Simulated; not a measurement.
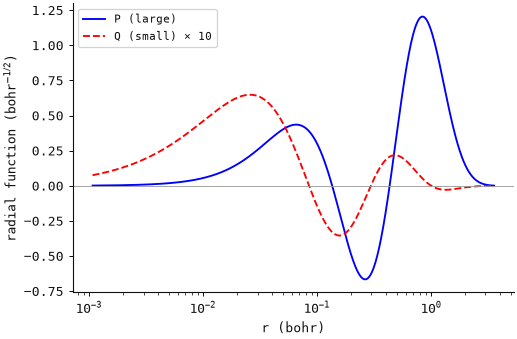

System: the silver ion Ag⁷⁺, configuration [Ar] 3d10 4s2 4p5 4d5 (4p1/2: 1, 4p3/2: 4, 4d3/2: 4, 4d5/2: 1). Method: Dirac Kohn-Sham, PBE, spin-unpolarised, spherical densities, finite nucleus; computed with the in-house radial solver.

```
Z 47
configuration [Ar] 3d10 4s2 4p1 4p4 4d4 4d1
relativity Dirac
functional pbe,pbe
spin unpolarised
j_filling energy
nucleus finite rms 4.5454 fm
c 137.035999084
```

The plot shows the large and small radial components of the 4p1/2 spinor.

**What does the plot show?**

The spinor has κ = 1: the large component has l = 1 and 2 radial nodes (r = 0.136 and 0.433 bohr), the small one has l = 0. The small component carries 0.043 % of the norm; ⟨r⟩ = 0.924 bohr and the eigenvalue is −177.4 eV.

The run behind this took 0.11 s on one thread (processor not recorded).
